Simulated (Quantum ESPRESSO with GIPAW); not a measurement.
# ¹⁰⁹Ag powder pattern of AgI at rest

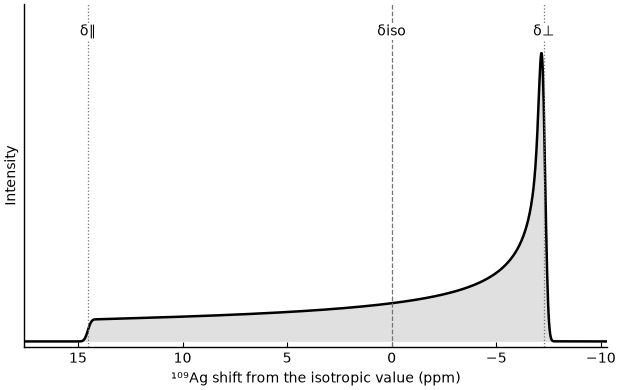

AgI (space group P6₃mc, No. 186). The magnetic shielding tensors come from a GIPAW calculation (PBE, Quantum ESPRESSO), after the atoms had been relaxed in the given cell. The plot shows what the Ag site would give in a powder that doesn't spin, from the shielding tensor alone; couplings to other nuclei are left out, and 0.31 ppm of broadening is added. No reference line is used, so all values count from the isotropic shift.

Each Ag atom has four I at 2.81 Å. Two of the three principal shifts coincide, so the pattern has one high edge at δ⊥ = −7.3 ppm, where the field lies across the unique axis, and runs out at δ∥ = 14.5 ppm, where it lies along it. Far more crystallites have the axis across the field than along it, which is why the edge at δ⊥ is the high one. The span is 21.8 ppm. Fast spinning at the magic angle would gather all this into one line at zero, the mean of the three. No spin–orbit coupling is included, which matters for iodine and for light atoms bound to it.

Wall times in the study that this comes from, which may hold more runs than are used here (PBE, AgI, 4 atoms, k-mesh 8×8×4, cutoff 55 Ry), all on 2 MPI ranks of Arm Neoverse N1, shared host:

| program | run | wall time |
| --- | --- | --- |
| Quantum ESPRESSO's pw.x | SCF | 2.3 min |
| Quantum ESPRESSO's gipaw.x | NMR shieldings | 40 min |

Each time is that of one step. Some steps read the files of earlier runs, which need not all be listed here.

[This study's Quantum ESPRESSO runs used a patched development version (8.0dev).]
